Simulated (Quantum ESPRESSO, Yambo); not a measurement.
Mg2Si (Fm-3m), treated twice.

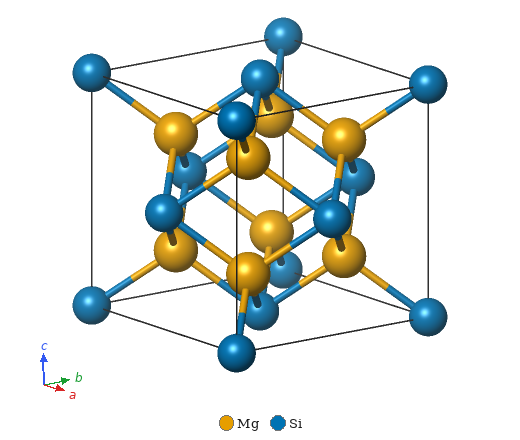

The structure (magnesium orange, silicon blue). Some periodic images of atoms are drawn too.

The structure is cubic, space group Fm-3m (No. 225). Conventional cell: a = 6.350 Å, b = 6.350 Å, c = 6.350 Å, α = 90.00°, β = 90.00°, γ = 90.00°. Nearest to Mg lie 4 Si at 2.75 Å. Si has 8 Mg at 2.75 Å nearest. Farther neighbours are not listed.

```cif
data_structure
_symmetry_space_group_name_H-M 'P 1'
_symmetry_Int_Tables_number 1
_cell_length_a 4.4901
_cell_length_b 4.4901
_cell_length_c 4.4901
_cell_angle_alpha 60.000
_cell_angle_beta 60.000
_cell_angle_gamma 60.000
_cell_volume 64.01
loop_
_atom_site_label
_atom_site_type_symbol
_atom_site_fract_x
_atom_site_fract_y
_atom_site_fract_z
_atom_site_occupancy
Mg1 Mg 0.25000 0.25000 0.25000 1
Mg2 Mg 0.75000 0.75000 0.75000 1
Si3 Si 0.00000 0.00000 0.00000 1
```

The cell and positions come from the Crystallography Open Database and are kept as given unless a step says otherwise.

The first (Yambo, G0W0 on PBE, norm-conserving files, 4×4×4 mesh, 106 bands, screening to 122.5 eV, Godby-Needs plasmon pole) moved the gap on the mesh from 0.20 eV to 0.61 eV.

Question: What gap does the second give (Yambo, evGW0 on PBE, norm-conserving files, 4×4×4 mesh, 106 bands, screening to 122.5 eV, Godby-Needs plasmon pole, carried to self-consistency)?

0.65 eV, that is +0.04 eV from the first. Updating the levels in G widens the gap a little.

The 4×4×4 mesh is coarse for this cell, which bears on the long-range parts of exchange and screening.

Wall times in the study that this comes from, which may hold more runs than are used here (PBE, Mg2Si, 3 atoms, cutoff 76 Ry), all on 8 MPI ranks of Arm Neoverse V2, shared host:

| program | run | k-mesh | bands | wall time |
| --- | --- | --- | --- | --- |
| Quantum ESPRESSO's pw.x | SCF | 6×6×6 | – | 3.4 s |
| Quantum ESPRESSO's pw.x | states at fixed density | 4×4×4 | 106 | 4 s |

Each time is that of one step. Some steps read the files of earlier runs, which need not all be listed here.

[Paths, hosts, dates, memory and timing lines, banners, echoed tables and standing remarks are left out of the program output.]

[Logs are printed without paths, hosts, clocks, repeated set-up lines and the standing remarks that a program may print on its own settings, such as how far it seeks lower states.]

[Runs of the session that timed out or met a known fault of the program may be left out.]

[Hosts, paths, dates, database ids (printed as entryN), source tags and the programs' standing remarks are cut or masked in the printed files.]

[This study's Quantum ESPRESSO runs used version 7.5.]
